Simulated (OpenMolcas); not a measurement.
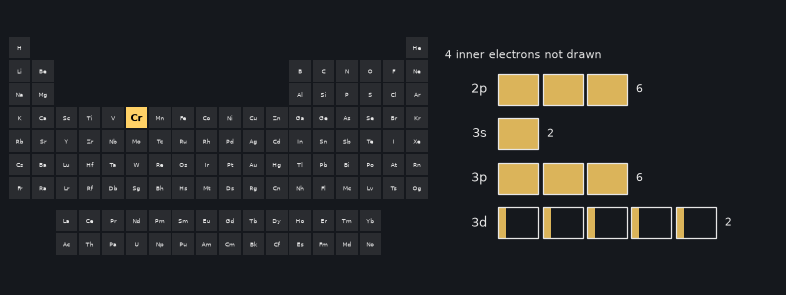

Left, the place of chromium in the periodic table; right, the outer shells of the leading configuration of the lowest level: a box for each of the 2l + 1 orbitals, shaded by the share of the shell that is filled, with the electron count at the right.

# Multiconfigurational calculation for Cr⁴⁺

System: Cr⁴⁺, among 3 point charges of −2 e at 1.8 Å, trigonal planar (D3h), whose field is part of the energies.
Method: state-averaged SS-CASPT2, IPEA shift 0.25, imaginary shift 0.1 hartree, closed shells 3s 3p correlated, active space 2 electrons in the shell 3d, basis ANO-RCC-VTZP, DKH2 scalar Hamiltonian, spin-orbit coupling by RASSI with atomic mean-field integrals (OpenMolcas).

**Results in brief**

```
                                 quantity                                                                 value
                                  outcome                                                             converged
      energy of the lowest spin-free term                                                   −1053.38867 hartree
    energy of the lowest spin-orbit level                                                   −1053.39031 hartree
                CASPT2 correlation energy                                                       −0.3002 hartree
largest spread among components of a term                                                             93.2 cm⁻¹
                  lowest reference weight                                                                 0.952
                                 hardware  1 thread of Arm Neoverse V2, 24 GiB of memory available, shared host
                                wall time                                                                 4.9 s
```

**Notes**

The components of ³E, which symmetry makes degenerate, are split by 93 cm⁻¹ in CASPT2. This is an artefact; the levels of such states rest on averages and are uncertain by about as much. Limits: point charges lack covalency, field too small at true ligand charges.

**Input file**
```
&GATEWAY
Coord
1

Cr 0.0 0.0 0.0
Basis=ANO-RCC-VTZP
Group=NoSym
NoMove
AngMom=0.0 0.0 0.0
AMFI
XField
3 Angstrom 0
1.800000 0.000000 0.000000 -2.000000
-0.900000 1.558846 0.000000 -2.000000
-0.900000 -1.558846 0.000000 -2.000000
&SEWARD
&RASSCF
FileOrb=start.orb
Symmetry=1
Spin=3
nActEl=2 0 0
Inactive=9
Ras2=5
CIRoot=10 10 1
SDav=10
CIMx=300
Iter=120 100
PrWF=0.3
OrbListing=Nothing
MaxOrb=0
>>> COPY $Project.JobIph JOB001
&RASSCF
FileOrb=start.orb
Symmetry=1
Spin=1
nActEl=2 0 0
Inactive=9
Ras2=5
CIRoot=15 15 1
SDav=15
CIMx=300
Iter=120 100
PrWF=0.3
OrbListing=Nothing
MaxOrb=0
>>> COPY $Project.JobIph JOB002
&RASSI
NrOfJobIphs=2 10 15
1 2 3 4 5 6 7 8 9 10
1 2 3 4 5 6 7 8 9 10 11 12 13 14 15
IphNames
JOB001
JOB002
EJob
SpinOrbit
DIPRint=1.0
SOCoupling=1000.0
Subsets=2
Property=9
'ANGMOM' 1 'ANGMOM' 2 'ANGMOM' 3 'MLTPL  1' 1 'MLTPL  1' 2 'MLTPL  1' 3
'AMFI' 1 'AMFI' 2 'AMFI' 3
SOProperty=3
'ANGMOM' 1 'ANGMOM' 2 'ANGMOM' 3
>>> COPY JOB001 $Project.JobIph
&CASPT2
Multistate=10 1 2 3 4 5 6 7 8 9 10
NoMult
Frozen=5
IPEA=0.25
Imaginary=0.1
MaxIter=60
WThr=0.0 0.3 0.05
PrWF=0.5
NoMix
>>> COPY JOB002 $Project.JobIph
&CASPT2
Multistate=15 1 2 3 4 5 6 7 8 9 10 11 12 13 14 15
NoMult
Frozen=5
IPEA=0.25
Imaginary=0.1
MaxIter=60
WThr=0.0 0.3 0.05
PrWF=0.5
NoMix
```

The file start.orb holds starting orbitals from an earlier step. A driver script formed the levels outside the program, from RASSI's spin-orbit matrix and the CASPT2 energies (for multi-state variants, the effective Hamiltonian), averaged over the components of each term or state. The log and the time are those of the CASPT2 step.

Command:
```bash
OMP_NUM_THREADS=1 MOLCAS_MEM=1689 MOLCAS_PROJECT=a pymolcas a.inp > a.log  # once for each step of the input, in one work folder
```

**Output (extracts)**
```
--- CASPT2 ---
Orbital specifications:
      -----------------------

      Symmetry species                           1
                                                 a
      Frozen orbitals                            5
      Inactive orbitals                          4
      Active orbitals                            5
      Secondary orbitals                        45
      Deleted orbitals                           0
      Number of basis functions                 59
Type of calculation                        SS-CASPT2
      Fock operator                              state-specific
      IPEA shift                                 0.25
      Real shift                                 0.00
      Imaginary shift                            0.10
      The input orbitals will be transformed to quasi-canonical
Reference energy:       -1053.0884276665
      E2 (Non-variational):      -0.3001851239
      Shift correction:          -0.0000619923
      E2 (Variational):          -0.3002471162
      Total energy:           -1053.3886747827
      Residual norm:              0.0000001195
      Reference weight:           0.96175
      Contributions to the CASPT2 correlation energy
      Active & Virtual Only:         -0.0057893763
      One Inactive Excited:          -0.1098064387
      Two Inactive Excited:          -0.1845893089
Reference energy:       -1053.0830854003
      E2 (Non-variational):      -0.3025824077
      Shift correction:          -0.0000642844
      E2 (Variational):          -0.3026466921
      Total energy:           -1053.3857320924
      Residual norm:              0.0000003462
      Reference weight:           0.96104
      Contributions to the CASPT2 correlation energy
      Active & Virtual Only:         -0.0061557992
      One Inactive Excited:          -0.1109877219
      Two Inactive Excited:          -0.1854388866
::    CASPT2 Root  1     Total energy:  -1053.38867478
::    CASPT2 Root  2     Total energy:  -1053.38573209
::    CASPT2 Root  3     Total energy:  -1053.38573195
::    CASPT2 Root  4     Total energy:  -1053.36404974
::    CASPT2 Root  5     Total energy:  -1053.36362521
::    CASPT2 Root  6     Total energy:  -1053.36002042
::    CASPT2 Root  7     Total energy:  -1053.35991307
::    CASPT2 Root  8     Total energy:  -1053.30914553
::    CASPT2 Root  9     Total energy:  -1053.30914572
::    CASPT2 Root 10     Total energy:  -1053.25072827
--- CASPT2 ---
Orbital specifications:
      -----------------------

      Symmetry species                           1
                                                 a
      Frozen orbitals                            5
      Inactive orbitals                          4
      Active orbitals                            5
      Secondary orbitals                        45
      Deleted orbitals                           0
      Number of basis functions                 59
Type of calculation                        SS-CASPT2
      Fock operator                              state-specific
      IPEA shift                                 0.25
      Real shift                                 0.00
      Imaginary shift                            0.10
      The input orbitals will be transformed to quasi-canonical
Reference energy:       -1053.0125726341
      E2 (Non-variational):      -0.3139694893
      Shift correction:          -0.0000707482
      E2 (Variational):          -0.3140402375
      Total energy:           -1053.3266128716
      Residual norm:              0.0000001959
      Reference weight:           0.95865
      Contributions to the CASPT2 correlation energy
      Active & Virtual Only:         -0.0130555451
      One Inactive Excited:          -0.1092982866
      Two Inactive Excited:          -0.1916156577
Reference energy:       -1053.0125726333
      E2 (Non-variational):      -0.3138412234
      Shift correction:          -0.0000707022
      E2 (Variational):          -0.3139119256
      Total energy:           -1053.3264845589
      Residual norm:              0.0000001929
      Reference weight:           0.95868
      Contributions to the CASPT2 correlation energy
      Active & Virtual Only:         -0.0130867024
      One Inactive Excited:          -0.1092891278
      Two Inactive Excited:          -0.1914653932
::    CASPT2 Root  1     Total energy:  -1053.32661287
::    CASPT2 Root  2     Total energy:  -1053.32648456
::    CASPT2 Root  3     Total energy:  -1053.31866368
::    CASPT2 Root  4     Total energy:  -1053.32229769
::    CASPT2 Root  5     Total energy:  -1053.32229769
::    CASPT2 Root  6     Total energy:  -1053.29307413
::    CASPT2 Root  7     Total energy:  -1053.28721824
::    CASPT2 Root  8     Total energy:  -1053.28721821
::    CASPT2 Root  9     Total energy:  -1053.27869269
::    CASPT2 Root 10     Total energy:  -1053.27848994
::    CASPT2 Root 11     Total energy:  -1053.25968642
::    CASPT2 Root 12     Total energy:  -1053.25963972
::    CASPT2 Root 13     Total energy:  -1053.21392290
::    CASPT2 Root 14     Total energy:  -1053.21380920
::    CASPT2 Root 15     Total energy:  -1053.12293382
```

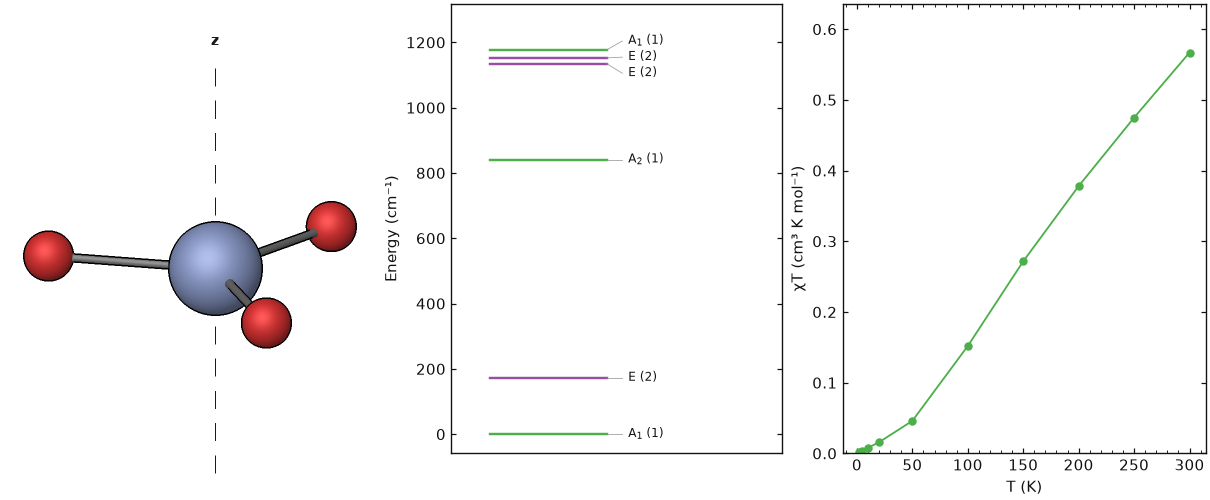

Cr⁴⁺ (3d²) among 3 point charges of −2 e at 1.8 Å, arranged as: trigonal planar (D3h), with its levels and susceptibility. Labels give the representation in O, Td, D4 or D3 as the site allows (double group for half-integer spin) where it could be assigned and, in brackets, the degeneracy; spin-free states, where drawn, share the zero of the spin-orbit levels. Powder susceptibility by Van Vleck's formula. The ground level is A₁, non-degenerate, 100 % from states of spin multiplicity 3. The next level lies at 172 cm⁻¹ (E). χT is close to 0 cm³ K mol⁻¹ at 2 K and 0.567 at 300 K, an effective moment of 2.13 μB.
